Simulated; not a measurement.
# Phonons of AgCl

Chlorargyrite (AgCl) in the cubic space group Fm3̄m, a = 5.354 Å. The phonons were computed with LDA from force constants that density-functional perturbation theory gave on 4 × 4 × 4 wavevectors (a plane-wave cutoff of 420 eV and 8 × 8 × 8 k-points), at the computed lattice constants.

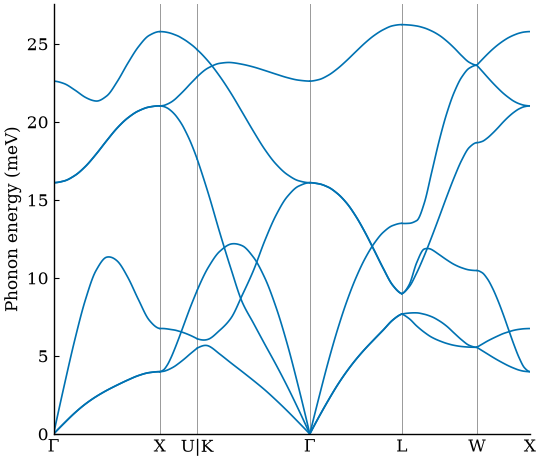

Six branches are drawn, three for each of the two atoms of the primitive cell. The top of the dispersion is 26.2 meV, reached at L. Along Γ–X, for example, the two lowest branches coincide: they are the transverse acoustic pair, which reaches 4.0 meV at X. The slopes of the acoustic branches next to Γ give speeds of sound towards X of 0.9 km/s for the two transverse waves and 4.0 km/s for the longitudinal one. The LO–TO splitting is included. It puts the highest mode at Γ, approached from X, at 22.6 meV; without it all modes there would lie at 16.1 meV or below.

Measured cost: 70 s on 4 threads of Arm Neoverse V2, shared host (DFPT phonons, LDA, AgCl, 2 atoms, k-mesh 8×8×8, cutoff 420 eV, q-mesh 4×4×4).
